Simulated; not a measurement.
# Field-gradient calculation, with input and output: Fe

- system: Fe (P-1, 2 atoms in the cell)
- method: DFT, PBEsol, PAW with the program's default frozen-core files, scalar-relativistic, spin-polarised

The structure derives from a Materials Project entry. It belongs to a series of runs on one base structure; here: equal xx and yy strain of -2 %, PAW files. Figures and captions count atoms from 1; the log counts them from 0 in places.

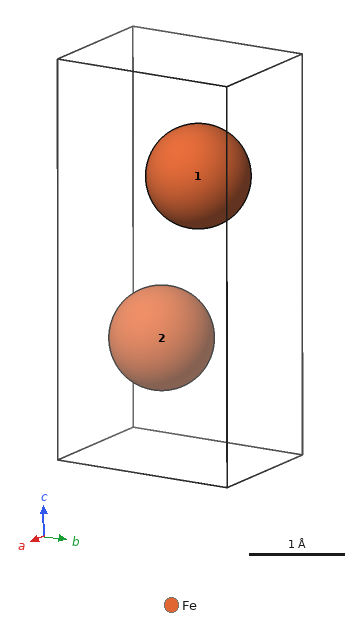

Fig. 1: The structure (ball-and-stick view of the cell of the calculation, seen slightly off an axis; atoms are numbered from 1 in the order of the input).

## The input
```yaml
crystal:
  lattice:
    - [2.3670660237, 0.0, 0.0]
    - [1.1772309403, 2.3115005338, 0.0]
    - [0.0071125459, -0.0001577342, 4.2730867543]
  atoms:
    - { symbol: Fe, position: [0.86300463, 0.77051534, 0.7500009], spin: 3.0 }
    - { symbol: Fe, position: [0.13699537, 0.22948466, 0.2499991], spin: 3.0 }
magnetization:
  spin_polarized: true
kpoints:
  mp_grid: { grid: [19, 17, 10] }
scf:
  occupations: { method: fermi_dirac, width: 0.05 }
hamiltonian:
  xc: pbesol
  pseudopotentials: { kind: paw }
output:
  forces: true
  stress: true
  eigenvalues: true
  efg: { contact_densities: true }
  write_density: true
  write_potential: true
  elf: true
  volumetric_format: npy
```

Launch command:
```bash
dft run input.yaml --threads 1 --pin off --max-ram 3072MiB --backend cpu --events-out ev --progress --plain --runs-dir out
```

## Log
```
Engine: dft, x86_64-unknown-linux-gnu
Pseudopotentials: kind: paw
Pseudopotential: Fe, paw, valence charge 16, recommended cutoff 420 eV (normal), Fe.paw
Functional definition: PBEsol
  exchange = pbesol_x
  correlation = pbesol_c
Crystal: 2 atoms, lattice volume = 23.380 Å³
Basis set: ecut = 420 eV, 447 PW (Γ), exchange–correlation on 32×36×60 points (8 copies of the dense FFT grid, shifted against one another)
Bands: 23, of which v1, the nominal top of the filled ones, is band 16 counted from 1 (15 counted from 0)
Symmetry: 2 space group operations
Space group: P-1 (ITA 2), of the structure as read, at distance tolerance 2.9e-5 Å
Magnetic group: BNS 2.4 (UNI 4), of the structure as read, at distance tolerance 2.9e-5 Å
k-points: 1616 of 3230
Non-local potential: Fe, projectors of the file, l = 0: 3, l = 1: 2, l = 2: 3, l = 3: 1
PAW form: soft (Blöchl's): semilocal exchange-correlation on the pseudo side does not see the compensation charge
PAW frozen core: Fe, regenerated for the run's functional, and the local potential with it (the file was generated under x = pbe(κ = 0.804, μ = 0.2195149727645171), c = pbe(β = 0.06672455060314922))
PAW one-centre angular grid: Fe, 590 points (default); XC on 64 Gauss nodes
Initial density: superposition of atomic densities (chi_scale 0.1, normalization cell)
Starting moments: Σ|m| = 6 μB on 2 of 2 sites
Initial wavefunctions: pseudopotential atomic-orbital guess
Functional: x = pbesol(κ = 0.804, μ = 0.12345679012345678), c = pbesol(β = 0.046)
SCF iter   1: F=—  HF=-8897.690565 eV  |F-HF|=—  |Δ(HF+E_count)|=         —  Δρ=1.54e-1 (↑1.54e-1 ↓4.95e-2)  dr2=3.19e0  dr2_m=1.69e0  M=3.951 μB ∫|m|=4.003 μB  β_m=0.30  ethr=3.10e-3  ⟨swp⟩=4.9  Hψ=272965  notcnv=0
Mixer restart at iter 1: flushing history
preconditioner: auto → none  [metal: Δε(μ)=0.000 eV  Ē_g=8.415 eV  σ=0.050 eV  W_gap=0.00  n_scr=4 (ndim 8)  ℏωp=30.7 eV  f_vac=0.000  D(μ)=3.99/eV (n_scr^D=68)  sad-step TF]
SCF iter   2: F=—  HF=-8896.306164 eV  |F-HF|=—  |Δ(HF+E_count)|=    1.38e0  Δρ=2.83e-2 (↑2.30e-2 ↓2.83e-2)  dr2=2.45e-1  dr2_m=6.71e-2  M=4.803 μB ∫|m|=4.869 μB  β_m=0.33  ethr=3.10e-3  ⟨swp⟩=3.0  Hψ=146693  notcnv=0  defer=4030
SCF iter   3: F=—  HF=-8896.598071 eV  |F-HF|=—  |Δ(HF+E_count)|=   2.92e-1  Δρ=1.83e-2 (↑1.83e-2 ↓1.55e-2)  dr2=1.61e-2  dr2_m=4.98e-2  M=4.952 μB ∫|m|=5.041 μB  β_m=0.51  ethr=7.66e-4  ⟨swp⟩=2.2  Hψ=105151  notcnv=0  defer=4030
SCF iter   4: F=—  HF=-8897.081467 eV  |F-HF|=—  |Δ(HF+E_count)|=   4.83e-1  Δρ=8.12e-3 (↑8.02e-3 ↓8.12e-3)  dr2=2.12e-3  dr2_m=1.25e-2  M=4.869 μB ∫|m|=4.985 μB  β_m=0.62  ethr=5.03e-5  ⟨swp⟩=2.9  Hψ=157236  notcnv=0  defer=4030
SCF iter   5: F=—  HF=-8897.252723 eV  |F-HF|=—  |Δ(HF+E_count)|=   1.71e-1  Δρ=1.05e-2 (↑1.05e-2 ↓1.98e-3)  dr2=1.94e-2  dr2_m=5.74e-3  M=4.866 μB ∫|m|=5.005 μB  β_m=0.78  ethr=6.63e-6  ⟨swp⟩=2.1  Hψ=157237  notcnv=0  defer=4259
SCF iter   6: F=—  HF=-8897.284526 eV  |F-HF|=—  |Δ(HF+E_count)|=   3.18e-2  Δρ=5.24e-4 (↑5.24e-4 ↓4.28e-4)  dr2=6.18e-5  dr2_m=2.03e-5  M=4.801 μB ∫|m|=4.952 μB  β_m=0.85  ethr=6.63e-6  ⟨swp⟩=2.2  Hψ=147080  notcnv=0  defer=4273
SCF iter   7: F=—  HF=-8897.284716 eV  |F-HF|=—  |Δ(HF+E_count)|=   1.90e-4  Δρ=1.60e-4 (↑1.60e-4 ↓7.54e-5)  dr2=5.08e-6  dr2_m=1.70e-6  M=4.800 μB ∫|m|=4.953 μB  β_m=0.84  ethr=1.93e-7  ⟨swp⟩=1.7  Hψ=91316  notcnv=0  defer=4271
SCF iter   8: F=—  HF=-8897.284720 eV  |F-HF|=—  |Δ(HF+E_count)|=   4.18e-6  Δρ=6.91e-5 (↑6.91e-5 ↓5.16e-5)  dr2=3.95e-6  dr2_m=5.24e-7  M=4.800 μB ∫|m|=4.953 μB  β_m=0.61  ethr=1.59e-8  ⟨swp⟩=2.0  Hψ=98614  notcnv=0  defer=4271
SCF iter   9: F=—  HF=-8897.284719 eV  |F-HF|=—  |Δ(HF+E_count)|=   1.19e-6  Δρ=4.13e-5 (↑4.13e-5 ↓3.28e-5)  dr2=2.14e-8  dr2_m=2.88e-7  M=4.800 μB ∫|m|=4.953 μB  β_m=0.74  ethr=1.23e-8  ⟨swp⟩=2.0  Hψ=94960  notcnv=0  defer=4271
SCF iter  10: F=—  HF=-8897.284719 eV  |F-HF|=—  |Δ(HF+E_count)|=   5.76e-9  Δρ=1.93e-5 (↑1.34e-5 ↓1.93e-5)  dr2=8.93e-9  dr2_m=5.58e-8  M=4.800 μB ∫|m|=4.953 μB  β_m=0.87  ethr=6.69e-11  ⟨swp⟩=2.2  Hψ=124465  notcnv=0  defer=4271
SCF iter  11: F=-8897.284719 eV  HF=-8897.284719 eV  |F-HF|=1.60e-9  |Δ(HF+E_count)|=  2.91e-11  Δρ=1.78e-6 (↑1.78e-6 ↓1.68e-6)  dr2=1.72e-9  dr2_m=5.69e-11  M=4.800 μB ∫|m|=4.953 μB  ethr=2.79e-11  ⟨swp⟩=7.5  Hψ=417528  notcnv=0
SCF 1 converged in 11 iterations: F = -8897.284719 eV  dr2 = 1.72e-9
  greatest PAW one-centre occupation: 1.002 electrons in one spin orbital (limit 2), on the Fe atom at site 1 (counted from 0), in its partial waves of l = 1
```

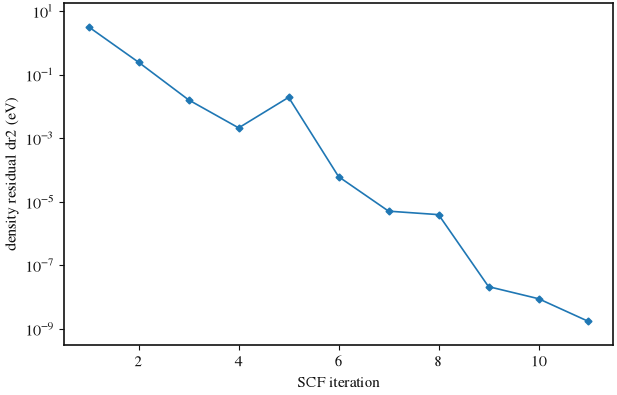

Fig. 2: Convergence of the self-consistent field: density residual dr2 against the SCF iteration. The residual comes down, with one marked jump up, by a factor of about 9, at step 5.

```
SCF converged after 11 iterations
Magnetization: 4.7997 μB (18.3999 up, 13.6001 down)
Absolute magnetization: 4.9531 μB (∫|ρ↑−ρ↓|, with the PAW one-centre terms)
Spin contamination: 0.0656 ħ² per cell (⟨S²⟩ above its minimum at these occupations)
Per-site moments (μB) at R_I (Å): [(2.3986631580742754, 0.9764147347762502), (2.3986631580742763, 0.9764147347762502)]
Free energy (F): -8897.284719 eV
Harris-Foulkes:  -8897.284719 eV  (|F-HF|=1.60e-9)
Internal energy: -8897.266198 eV  (E = F + TS)
E sigma→0 (E₀):  -8897.275459 eV
Entropy (-TS):   -0.018521 eV (-9.260 meV/atom)
Fermi energy:    17.908465 eV
--- Per-component energies (eV) ---
  E_band       = -441.784817
  E_kinetic    = 700.126109
  E_local      = -4213.642764  (includes V_loc(G=0)·N_el)
  E_nonlocal   = 442.196123
  E_hartree    = 1764.263438
  E_xc         = -233.488986
  E_vxc        = -301.867352  (∫ρ·V_xc dr)
  E_paw        = -2671.306178  (= ΣΔE_a)
  E_vpaw       = -597.122059  (= ΣTr[D̂ρ^β])
  E_aug_tail   = 0.001623  (compensation charges beyond the density's cutoff)
  E_ewald      = -4685.773966
  E_core_change = 0.358403  (= ΣΔE_core)
  E_smearing   = -0.018521  (= −TS)
  E_closure    = 0.000000  (closes the sum)
  Σ components = -8897.284719   (vs F -8897.284719, Δ=0.00e0)
--- Forces (eV/Å), atoms counted from 1 ---
  atom   1  Fe    -0.03146102     0.05653853     0.00008970
  atom   2  Fe     0.03146102    -0.05653853    -0.00008970
  max |Σ_I F_I| component: 0.00e0 eV/Å
--- Stress (GPa, compression-positive) ---
       -4.150954      -0.304716       0.069352
       -0.304717      -6.989650      -0.000927
        0.069349      -0.000927      -8.508372
  P = ⅓ Tr σ = -6.5497 GPa (-65.497 kbar)
--- PAW observables at the nuclei: V_zz in 10²¹ V/m², potentials from the cell's mean, atoms counted from 1 ---
  atom   1  Fe V_zz =    -1.249829   η = 0.2054   by run symmetry: allowed
            electrostatic potential = -3212.154072 V   contact ρ = 100352.073951 e/Å³   contact ρ_s (e/Å³): all electrons -4.185050, valence +1.893670
  atom   2  Fe V_zz =    -1.249829   η = 0.2054   by run symmetry: allowed
            electrostatic potential = -3212.154072 V   contact ρ = 100352.073951 e/Å³   contact ρ_s (e/Å³): all electrons -4.185050, valence +1.893670
--- Band table (eV; the first three rows and the last of 3232) ---
  k-point 0 ↑: bands = ["-69.9977", "-69.9411", "-36.3217", "-36.0281", "-35.9791", "-35.9603", "-35.8885", "-35.8794", "9.2615", "12.9012", "14.9721", "14.9945", "15.7525", "15.9156", "16.2329", "16.2863", "16.8279", "17.0427", "17.2186", "17.5729", "23.6436", "36.5447", "39.8908"]
  k-point 1 ↑: bands = ["-69.9963", "-69.9425", "-36.3136", "-36.0275", "-35.9866", "-35.9618", "-35.8883", "-35.8796", "9.3525", "12.8692", "14.9720", "14.9879", "15.7197", "15.9581", "16.2036", "16.2596", "16.8662", "16.9096", "17.0654", "17.5337", "24.1437", "36.6479", "39.1600"]
  k-point 2 ↑: bands = ["-69.9923", "-69.9465", "-36.2899", "-36.0301", "-36.0039", "-35.9663", "-35.8876", "-35.8803", "9.6214", "12.7440", "14.9705", "14.9796", "15.6272", "16.0287", "16.1400", "16.1955", "16.2905", "16.9551", "17.1169", "17.4204", "25.4078", "36.9036", "37.5230"]
  k-point 1615 ↓: bands = ["-67.1055", "-67.0749", "-33.6998", "-33.6483", "-33.4051", "-33.3256", "-33.2584", "-33.2129", "14.6197", "15.1764", "15.3437", "16.8706", "17.7547", "18.0853", "18.3380", "19.9019", "20.0768", "20.3414", "21.2683", "23.7301", "27.6739", "28.2186", "31.7111"]
```

## File v_z.tsv
```
# z_ang	v_es[eV]	v_tot_up[eV]	v_tot_dn[eV]
# format = dft-planar-average/11
# xc	pbesol
# density_cutoff_ev	1680
# datasets	Fe=:simpson_from_first_knot:soft:shift=-844433
# lattice	2.367066024	0.000000000	0.000000000
# lattice	1.177230940	2.311500534	0.000000000
# lattice	0.007112546	-0.000157734	4.273086754
# sites	2
# site	26	2.955197852	1.780928319	3.204818912
# site	26	0.596211658	0.530414481	1.068267843
0.000000	1.776751e1	7.241048e0	6.939983e0
0.142436	1.711885e1	6.415567e0	6.268167e0
0.284873	1.488564e1	3.586962e0	3.767908e0
0.427309	1.124570e1	-1.013203e0	-5.244262e-1
0.569746	7.061973e0	-6.308576e0	-5.658282e0
0.712182	3.253809e0	-1.117008e1	-1.052402e1
0.854619	4.700253e-1	-1.477965e1	-1.422454e1
0.997055	-9.761097e-1	-1.668232e1	-1.620348e1
1.139491	-9.760757e-1	-1.668228e1	-1.620342e1
1.281928	4.701222e-1	-1.477952e1	-1.422437e1
1.424364	3.253954e0	-1.116989e1	-1.052378e1
1.566801	7.062141e0	-6.308344e0	-5.657997e0
1.709237	1.124585e1	-1.012983e0	-5.241411e-1
1.851673	1.488574e1	3.587120e0	3.768149e0
1.994110	1.711889e1	6.415636e0	6.268340e0
2.136546	1.776751e1	7.241072e0	6.940119e0
2.278983	1.711889e1	6.415636e0	6.268340e0
2.421419	1.488574e1	3.587120e0	3.768149e0
2.563856	1.124585e1	-1.012983e0	-5.241411e-1
2.706292	7.062141e0	-6.308344e0	-5.657997e0
2.848728	3.253954e0	-1.116989e1	-1.052378e1
2.991165	4.701222e-1	-1.477952e1	-1.422437e1
3.133601	-9.760757e-1	-1.668228e1	-1.620342e1
3.276038	-9.761097e-1	-1.668232e1	-1.620348e1
3.418474	4.700253e-1	-1.477965e1	-1.422454e1
3.560911	3.253809e0	-1.117008e1	-1.052402e1
3.703347	7.061973e0	-6.308576e0	-5.658282e0
3.845783	1.124570e1	-1.013203e0	-5.244262e-1
3.988220	1.488564e1	3.586962e0	3.767908e0
4.130656	1.711885e1	6.415567e0	6.268167e0
```

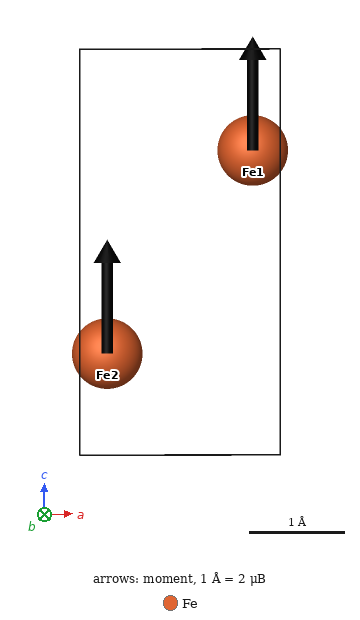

Fig. 3: Magnetic moments of the sites as black arrows (ball-and-stick view of the cell of the calculation, along the b axis; atoms are numbered from 1 in the order of the input); small moments hardly show. The run is collinear, so the axis drawn is arbitrary. Site moments: Fe1, Fe2 (2.40 μB). They are counted near the atoms and needn't add up to the moment of the cell.

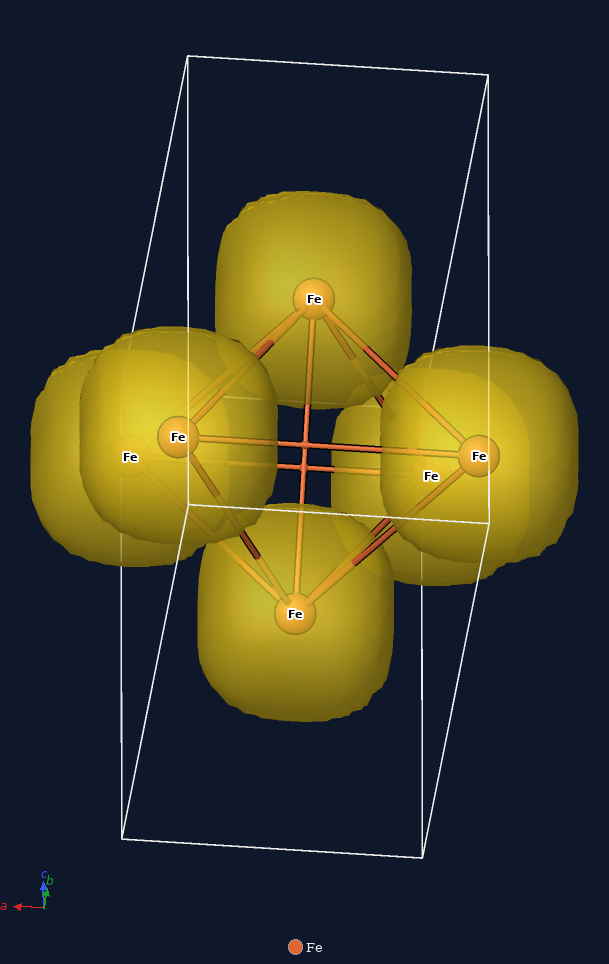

Fig. 4: Isosurface of the magnetisation density (up minus down) at +0.15 e/Å³ (yellow), seen at an oblique angle. Sticks mark near contacts. The outline is the cell set on symmetry axes. The cell of the calculation (2 atoms) carries 4.8 μB net. In a PAW calculation such maps are meaningful between the atoms, not at the nuclei.

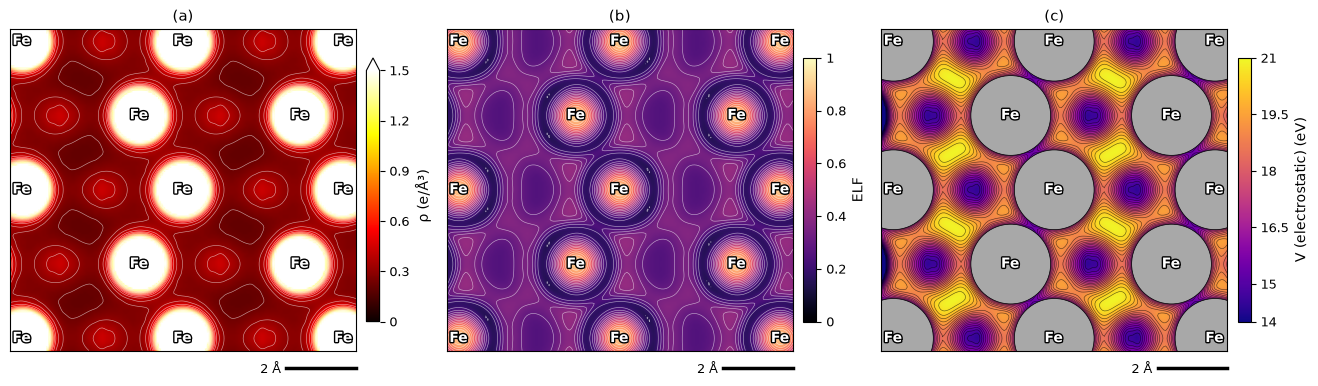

Fig. 5: (a) valence pseudo-density; (b) ELF; (c) electrostatic potential (local pseudopotential plus Hartree) felt by an electron on the (100) plane of the conventional cell. Grey discs, where drawn, cover atomic cores. Atoms in the plane: Fe. Fe–Fe (2.48 Å): the density is about 0.33 e/Å³ at the midpoint; the ELF is about 0.25 at the midpoint; no localised pair between them. Away from the nuclei the density in this plane falls to 0.2 e/Å³ at its lowest. The strong features right at Fe lie inside the PAW spheres (semicore, d or f shells) and say nothing about bonding. Outside the cores the potential energy rises away from the atoms and is highest about 1.7 Å from the nearest atoms; outside the discs it spans about 6 eV, and its zero is arbitrary.

## Key numbers

```json
{"quantity": "outcome", "value": "converged"}
{"quantity": "space group (tolerance 0.01 Å)", "value": "P-1 (2)"}
{"quantity": "electrons treated", "value": "32"}
{"quantity": "free energy", "value": "−8897.2847 eV"}
{"quantity": "Fermi energy", "value": "17.908 eV"}
{"quantity": "net moment of the cell", "value": "4.80 μB"}
{"quantity": "integrated absolute moment", "value": "4.95 μB"}
{"quantity": "pressure", "value": "−6.55 GPa"}
{"quantity": "field gradient V_zz (10²¹ V/m²)", "value": "Fe −1.25, Fe −1.25"}
{"quantity": "largest force (length of the vector)", "value": "0.065 eV/Å"}
{"quantity": "hardware", "value": "1 thread of Intel Xeon (Sapphire Rapids), 64 GiB of memory available, shared host"}
{"quantity": "wall time", "value": "2 min"}
{"quantity": "peak memory", "value": "1.4 GiB"}
```
